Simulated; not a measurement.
## Optical spectrum of PtSeS (model structure), level by level

How far do the settings move the optical read-outs of PtSeS (model structure)? The cell was made here by substitution or stacking, whether or not such a phase is known.

Method: DFT, PBE, plane-wave PAW, default files, scalar-relativistic, independent-particle optical response without local fields.

**1. Starting point**

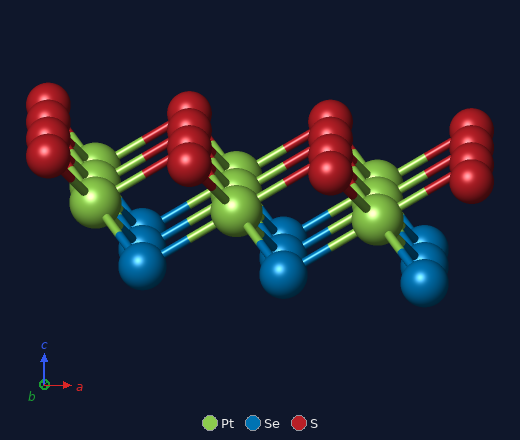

Start, viewed nearly edge on; platinum green, selenium blue, sulfur red. 3×3×1 cells are drawn. Bonds to atoms that aren't drawn are left out. Some periodic images of atoms are drawn too.

The cell holds 3 atoms: 1 Pt, 1 Se and 1 S. Cell: a = 3.590 Å, b = 3.590 Å, c = 28.680 Å, α = 90.0°, β = 90.0°, γ = 120.0°. The Se of the upper face replaced by S in a single layer of PtSe2. Vacuum lies along c. The height across the vacuum is the one that the program set for its solve, not the one typed.

**2. Relaxation**

The structure was built or cut out here, so it is relaxed before any spectrum is computed.

This step: DFT, PBE, plane-wave PAW, default files, scalar-relativistic, relaxation.

Contents of input.yaml:

```yaml
crystal:
  lattice:
    - [3.59029255, 0.0, 0.0]
    - [-1.79514628, 3.10928455, 0.0]
    - [0.0, 0.0, 18.531]
  atoms:
    - { symbol: Pt, position: [0.33333333, 0.66666667, 0.5] }
    - { symbol: Se, position: [0.66666667, 0.33333333, 0.43416097] }
    - { symbol: S, position: [0.0, 0.0, 0.56583903] }
  periodic: [true, true, false]
kpoints:
  mp_grid: { grid: [9, 9, 1] }
scf:
  occupations: { method: fermi_dirac, width: 0.05 }
hamiltonian:
  xc: pbe
  pseudopotentials: { kind: paw }
output:
  forces: true
  stress: true
relax:
  f_tol: 0.02
  max_steps: 50
  cell: {}
```

On the command line:

```console
$ dft run input.yaml --threads 4 --pin off --max-ram 8192MiB --backend cpu --events-out ev --progress --plain --runs-dir out
```

Numbers of over 12 decimals in the logs are rounded to 6 here.

What it wrote:

```text
[...]
F+E_penalty+E_count = -18895.25334571 eV   max|allowed force component| = 3.236e-3 eV/Å   (the final SCF, on the basis selected at the relaxed cell)
  cell:  # Å, volume = 332.7451 Å³
    - [3.660151, 2.9429207041216626e-9, 0]
    - [-1.830076, 3.169784, 0]
    - [0, 0, 28.680252]
  atoms:
    - { symbol: Pt, position: [0.333333, 0.666667, 0.324585] }
    - { symbol: Se, position: [0.666667, 0.333333, 0.278002] }
    - { symbol: S, position: [0, 0, 0.366598] }
[key lines of the parts left out:]
SCF converged after 9 iterations
Free energy (F): -18895.253346 eV
Fermi energy:    -5.212432 eV
P = ½ c Tr σ = 0.0104 N/m
```

It took 12 s on 4 threads of Intel Xeon 6975P-C (Granite Rapids), shared host; peak memory 0.64 GiB.

With the open boundary the program solves in a cell lengthened to 28.7 Å along the normal; volumes below are of that cell.

Relaxation path:

```
step  energy less that of the first step (eV)  largest force component (eV/Å)  volume (Å³)
   1                                   0.0000                          1.9667       320.16
   2                                  -0.1610                          0.5709       330.17
   3                                  -0.1815                          0.1261       333.40
   4                                  -0.1821                          0.0230       332.80
   5                                  -0.1821                          0.0032       332.75
  6*                                  -0.1825                          0.0032       332.75
```

Relaxation steps marked * repeat the geometry before them on a plane-wave basis chosen anew for their cell, so energy and pressure can jump there.

The run keeps the 6 symmetry operations that it works with, so distortions that break them were not tested.

```
cell as run  before  after  change
      a (Å)   3.590  3.660  +1.9 %
      b (Å)   3.590  3.660  +1.9 %
```

The atoms that moved most (Å, along periodic axes as changes of fractional coordinates times the final cell, across vacuum about the mean position):

```
atom     dx     dy      dz  length
 Se2  0.000  0.000  -0.072   0.072
 Pt1  0.000  0.000   0.044   0.044
  S3  0.000  0.000   0.029   0.029
```

The relaxed structure:

```xyz
3
Lattice="3.6602 0.0000 0.0000 -1.8301 3.1698 0.0000 0.0000 0.0000 28.6803" Properties=species:S:1:pos:R:3
Pt    0.0000    2.1132    9.3092
Se    1.8301    1.0566    7.9732
S     0.0000    0.0000   10.5141
```

The relaxation ends with a largest force component of 0.0032 eV/Å.

**3. Spectrum**

With the density converged, the vertical transitions are summed over the zone.

This step: DFT, PBE, plane-wave PAW, default files, scalar-relativistic, independent-particle optical response without local fields.

Contents of input.yaml:

```yaml
crystal:
  lattice:
    - [3.6601511963, 2.9e-09, 0.0]
    - [-1.8300756007, 3.1697839162, 0.0]
    - [0.0, 0.0, 28.6802522597]
  atoms:
    - { symbol: Pt, position: [0.3333333333, 0.6666666667, 0.3245853065] }
    - { symbol: Se, position: [0.6666666667, 0.3333333333, 0.2780022834] }
    - { symbol: S, position: [0.0, 0.0, 0.3665984461] }
  periodic: [true, true, false]
kpoints:
  mp_grid: { grid: [8, 8, 1] }
scf:
  occupations: { method: fixed }
hamiltonian:
  xc: pbe
  pseudopotentials: { kind: paw }
output:
  optics:
    e_range: [0, 20]
    de: 0.05
    sigma: 0.05
    nscf_kmesh: { grid: [15, 15, 1] }
    bands: { spectra_wanted_up_to: 20 }
```

What it wrote:

```text
[...]
Crystal: 3 atoms, lattice volume = 332.745 Å³
Basis set: ecut = 420 eV, 6491 PW (Γ)
Bands: 24, of which v1, the nominal top of the filled ones, is band 20 counted from 1 (19 counted from 0)
[...]
k-points: 10 of 64 (time reversal used)
[...]
SCF 1 converged in 11 iterations: F = -18895.254045 eV  dr2 = 8.76e-12
[...]
SCF converged after 11 iterations
Free energy (F): -18895.254045 eV
[...]
Fermi energy:    -5.973046 eV
[...]
(head of the table of spectra)
# eps_inf(xx yy zz) = 4.317039 4.317039 2.509021
# eps_inf_bands = all
# eps_inf_summed_bands(xx yy zz) = 4.301477 4.301477 2.493184
# eps_inf_completed(xx yy zz) = 4.317039 4.317039 2.509021
# k_sum = mesh_cells
# eps2_relative_error = 0.0007
# eps_inf_relative_error = 0.0039
# f_sum_n_eff(xx yy zz) = 22.639552 22.639552 22.555045 of n_electrons = 40.000000
# f_sum_n_eff_momentum_only(xx yy zz) = 20.311814 20.311814 20.225870
# n_bands = 110
# n_bands_set_by = photon_energy
# valid_up_to_ev = 27.296541
# evaluated_top_ev = 129.900000
# all_electron_strengths = true
# band_completion = completed
# lanczos_steps = 6
# wanted_up_to_ev = 20.000000
# change_inside_cells = 0.0005 (estimated)
```

Elapsed: 45 s, on 4 threads; peak memory 1.6 GiB.

Numbers from this step:

- static polarisability along x: 7.570 Å
- onset (0.5 % absorbance, or the direct gap if higher): 1.621 eV
- strongest absorbance peak: 6.706 eV
- peak absorbance: 19.34 %
- least direct gap on the mesh: 1.621 eV
- bands summed: 110
- spectra valid up to: 27.30 eV
- program's estimate of the k-sum error in Im epsilon: 0.07 %
- electrons in the f-sum: 22.64

The absorbance of the free sheet, E ∥ x or y has structure finer than the step of the table below, so its rows give means over 1 eV, whole bins alone (the curve runs from 0 to 20 eV). Peaks (eV: height): 2.0: 18.8, 2.9: 18.2, 3.7: 13.0, 4.3: 12.9, 6.7: 19.3, 11.2: 13.4, 12.6: 13.7.

The absorbance of the free sheet, E ∥ x or y by photon energy; means over each step:

```
photon energy (eV)  absorbance of the free sheet, E ∥ x or y (%)
                 1                                       0.00118
                 2                                          12.5
                 3                                          12.3
                 4                                          8.98
                 5                                          5.54
                 6                                          10.5
                 7                                          14.6
                 8                                          6.36
                 9                                          5.22
                10                                          7.29
                11                                          9.83
                12                                          11.6
                13                                          9.44
                14                                          7.82
                15                                          6.24
                16                                          4.51
                17                                          4.16
                18                                          3.39
                19                                          2.93
```

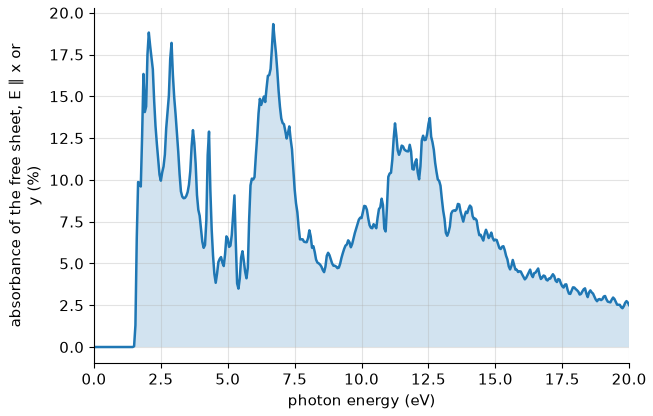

Absorbance of the free sheet, E ∥ x or y against photon energy.

**4. Coarser mesh, 9×9×1**

The spectrum is a sum over the zone, so the mesh is the first thing to converge.

input.yaml, as its differences from that of step 3:

```diff
@@ -22,3 +22,3 @@
     sigma: 0.05
-    nscf_kmesh: { grid: [15, 15, 1] }
+    nscf_kmesh: { grid: [9, 9, 1] }
     bands: { spectra_wanted_up_to: 20 }
```

What it wrote:

```text
[...]
Crystal: 3 atoms, lattice volume = 332.745 Å³
Basis set: ecut = 420 eV, 6491 PW (Γ)
Bands: 24, of which v1, the nominal top of the filled ones, is band 20 counted from 1 (19 counted from 0)
[...]
k-points: 10 of 64 (time reversal used)
[...]
SCF 1 converged in 11 iterations: F = -18895.254045 eV  dr2 = 8.76e-12
[...]
SCF converged after 11 iterations
Free energy (F): -18895.254045 eV
[...]
Fermi energy:    -5.973046 eV
[...]
(head of the table of spectra)
# eps_inf(xx yy zz) = 4.317282 4.317282 2.509128
# eps_inf_bands = all
# eps_inf_summed_bands(xx yy zz) = 4.301694 4.301694 2.493318
# eps_inf_completed(xx yy zz) = 4.317282 4.317282 2.509128
# k_sum = mesh_cells
# eps2_relative_error = 0.0013
# eps_inf_relative_error = 0.0039
# f_sum_n_eff(xx yy zz) = 22.651168 22.651168 22.564996 of n_electrons = 40.000000
# f_sum_n_eff_momentum_only(xx yy zz) = 20.310838 20.310838 20.226491
# n_bands = 110
# n_bands_set_by = photon_energy
# valid_up_to_ev = 27.308702
# evaluated_top_ev = 130.300000
# all_electron_strengths = true
# band_completion = completed
# lanczos_steps = 6
# wanted_up_to_ev = 20.000000
# change_inside_cells = 0.0008 (estimated)
```

It took 29 s on 4 threads; peak memory 1.3 GiB.

Read-outs, printed or worked out from the files:

| Property | Result |
| --- | --- |
| static polarisability along x | 7.571 Å |
| onset (0.5 % absorbance, or the direct gap if higher) | 1.597 eV |
| peak absorbance | 19.33 % |
| least direct gap on the mesh | 1.597 eV |
| spectra valid up to | 27.31 eV |
| program's estimate of the k-sum error in Im epsilon | 0.13 % |
| electrons in the f-sum | 22.65 |

The absorbance of the free sheet has structure finer than the step of the table below, so its rows give means over 1 eV, whole bins alone (the curve runs from 0 to 20 eV). Peaks (eV: height): base run 2.0: 18.8, 2.9: 18.2, 3.7: 13.0, 4.3: 12.9, 6.7: 19.3, 11.2: 13.4, 12.6: 13.7; coarser mesh, 9×9×1 2.0: 18.8, 2.9: 18.2, 3.7: 13.0, 4.3: 12.9, 6.7: 19.3, 11.2: 13.4, 12.6: 13.7.

The runs together. Absorbance of the free sheet against photon energy; means over each step:

```
photon energy (eV)  base run (%)  coarser mesh, 9×9×1 (%)
                 1       0.00118                  0.00118
                 2          12.5                     12.5
                 3          12.3                     12.3
                 4          8.98                     8.98
                 5          5.54                     5.54
                 6          10.5                     10.5
                 7          14.6                     14.6
                 8          6.36                     6.36
                 9          5.22                     5.22
                10          7.29                     7.29
                11          9.83                     9.83
                12          11.6                     11.6
                13          9.44                     9.44
                14          7.82                     7.82
                15          6.24                     6.24
                16          4.51                     4.51
                17          4.16                     4.16
                18          3.39                     3.39
                19          2.93                     2.93
```

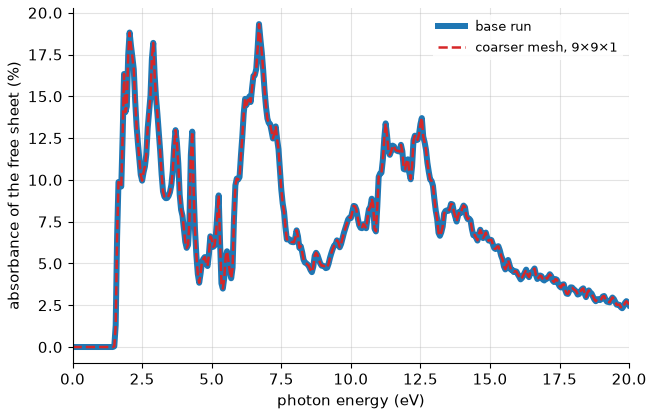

Absorbance of the free sheet, plotted against photon energy.

The static polarisability stays at 7.57 Å, the least direct gap goes from 1.62 to 1.60 eV, the onset goes from 1.62 to 1.60 eV and the strongest peak stays at 6.71 eV, in 64 % of the base run's time.

**5. Spin-orbit coupling**

Spin-orbit coupling splits p, d and f bands, most on heavy atoms, and doubles the states to solve for.

This step: DFT, PBE, plane-wave PAW, default files, with spin-orbit coupling, independent-particle optical response without local fields.

input.yaml, as its differences from that of step 4:

```diff
@@ -16,3 +16,6 @@
   xc: pbe
-  pseudopotentials: { kind: paw }
+  pseudopotentials: { kind: paw_fr }
+magnetization:
+  noncollinear: true
+  spin_orbit: true
 output:
@@ -22,3 +25,3 @@
     sigma: 0.05
-    nscf_kmesh: { grid: [9, 9, 1] }
+    nscf_kmesh: { grid: [15, 15, 1] }
     bands: { spectra_wanted_up_to: 20 }
```

What it wrote:

```text
[...]
Crystal: 3 atoms, lattice volume = 332.745 Å³
Basis set: ecut = 420 eV, 6491 PW (Γ)
Bands: 48, of which v1, the nominal top of the filled ones, is band 40 counted from 1 (39 counted from 0)
[...]
k-points: 10 of 64 (time reversal used)
[...]
SCF 1 converged in 15 iterations: F = -18930.050648 eV  dr2 = 2.71e-12
[...]
SCF converged after 15 iterations
Magnetization: |M| = 0.0000 μB,  M = (+0.0000, +0.0000, +0.0000) μB
[...]
Free energy (F): -18930.050648 eV
[...]
Fermi energy:    -5.840707 eV
[...]
(head of the table of spectra)
# eps_inf(xx yy zz) = 4.240780 4.240780 2.474424
# eps_inf_bands = all
# eps_inf_summed_bands(xx yy zz) = 4.225415 4.225415 2.458796
# eps_inf_completed(xx yy zz) = 4.240780 4.240780 2.474424
# k_sum = mesh_cells
# eps2_relative_error = 0.0011
# eps_inf_relative_error = 0.0039
# f_sum_n_eff(xx yy zz) = 22.691547 22.691547 22.605482 of n_electrons = 40.000000
# f_sum_n_eff_momentum_only(xx yy zz) = 20.397374 20.397374 20.306337
# n_bands = 221
# n_bands_set_by = photon_energy
# valid_up_to_ev = 27.371311
# evaluated_top_ev = 130.000000
# all_electron_strengths = true
# band_completion = completed
# lanczos_steps = 6
# wanted_up_to_ev = 20.000000
# change_inside_cells = 0.0005 (estimated)
```

It took 5.8 min on 4 threads; peak memory 4 GiB.

Numbers from this step:

| Quantity | Value |
| --- | --- |
| static polarisability along x | 7.396 Å |
| onset (0.5 % absorbance, or the direct gap if higher) | 1.488 eV |
| strongest absorbance peak | 6.761 eV |
| peak absorbance | 16.33 % |
| least direct gap on the mesh | 1.488 eV |
| bands summed | 221 |
| spectra valid up to | 27.37 eV |
| program's estimate of the k-sum error in Im epsilon | 0.11 % |
| electrons in the f-sum | 22.69 |

The absorbance of the free sheet has structure finer than the step of the table below, so its rows give means over 1 eV, whole bins alone (the curve runs from 0 to 20 eV). Peaks (eV: height): base run 2.0: 18.8, 2.9: 18.2, 3.7: 13.0, 4.3: 12.9, 6.7: 19.3, 11.2: 13.4, 12.6: 13.7; spin-orbit coupling 2.2: 14.9, 2.9: 14.3, 3.9: 12.0, 5.8: 11.8, 6.8: 16.3, 11.6: 12.4, 12.6: 12.4.

The runs together. Absorbance of the free sheet against photon energy; means over each step:

```
photon energy (eV)  base run (%)  spin-orbit coupling (%)
                 1       0.00118                    0.207
                 2          12.5                     11.7
                 3          12.3                     12.4
                 4          8.98                     9.35
                 5          5.54                     5.91
                 6          10.5                     11.0
                 7          14.6                     13.7
                 8          6.36                     7.03
                 9          5.22                     5.73
                10          7.29                     7.40
                11          9.83                     9.86
                12          11.6                     11.3
                13          9.44                     9.12
                14          7.82                     7.80
                15          6.24                     6.36
                16          4.51                     4.60
                17          4.16                     4.07
                18          3.39                     3.44
                19          2.93                     2.94
```

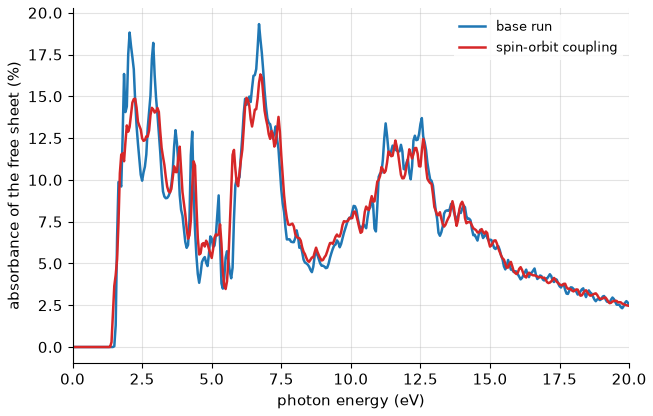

Absorbance of the free sheet, plotted against photon energy.

The static polarisability goes from 7.57 to 7.40 Å, the least direct gap goes from 1.62 to 1.49 eV, the onset goes from 1.62 to 1.49 eV and the strongest peak goes from 6.71 to 6.76 eV, at 7.8 times the base run's time.

**6. The ladder**

Times are for 4 threads of Intel Xeon 6975P-C (Granite Rapids), shared host. The runs compared:

```
no.                  run  onset (0.5 % absorbance, or the direct gap if higher) (eV)  static polarisability along x (Å)  strongest absorbance peak (eV)     time  memory (GiB)
  1             spectrum                                                       1.621                              7.570                           6.706     45 s           1.6
  2  coarser mesh, 9×9×1                                                       1.597                              7.571                           6.706     29 s           1.3
  3  spin-orbit coupling                                                       1.488                              7.396                           6.761  5.8 min           4.0
```

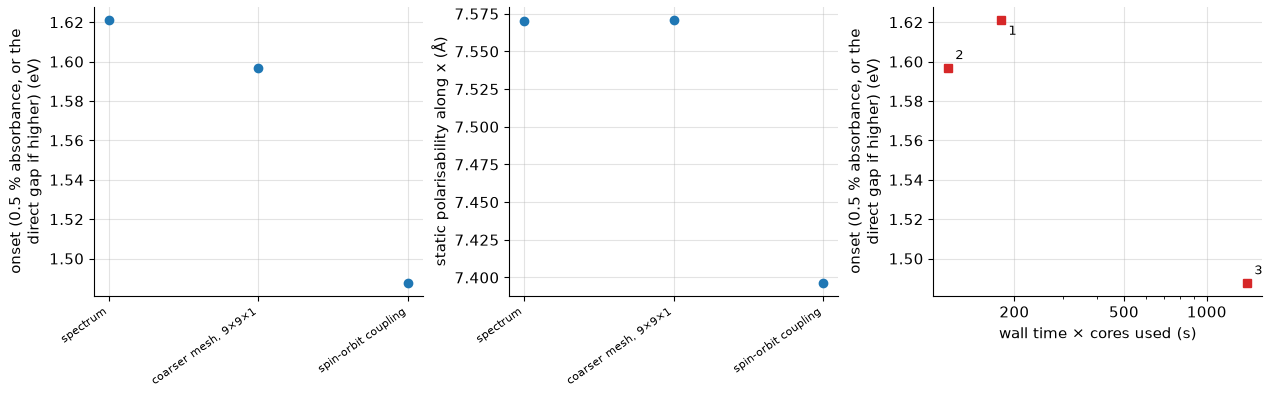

The series as plots; the last panel sets the first result against cost, with the runs numbered as in the table.

**7. Summary of results**

```json
{
  "static polarisability along x": "7.57 Å",
  "onset (0.5 % absorbance, or the direct gap if higher)": "1.62 eV",
  "strongest absorbance peak": "6.71 eV",
  "peak absorbance": "19.3 %"
}
```

The static polarisability moves most in “spin-orbit coupling” (-2 %). It changes by under 1 % in “coarser mesh, 9×9×1”. Lines 0.05 eV wide carry a tail of absorption under the direct gap, past the threshold already at 1.52 eV. Across the runs of step 6 the onset (0.5 % absorbance, or the direct gap if higher) runs from 1.49 eV (spin-orbit coupling) to 1.62 eV (spectrum), while the wall time spans a factor of 12. Excitons and phonon-assisted transitions are missing, and so are local fields; PBE gaps are as a rule too small, which pulls the onset down and the polarisability up. In the base run ε includes the program's bounded estimate of what the bands above those summed add. Spin-orbit coupling is left out of the base run although heavy atoms are present. In the base run the cell is 28.7 Å high, and the in-plane polarisability is (ε − 1) times that height over 4π; a run in another cell uses its own height.

[Logs are printed without paths, hosts, clocks, repeated set-up lines and the standing remarks that a program may print on its own settings, such as how far it seeks lower states.]

[Hosts, paths, dates, database ids (printed as entryN), source tags and the programs' standing remarks are cut or masked in the printed files.]
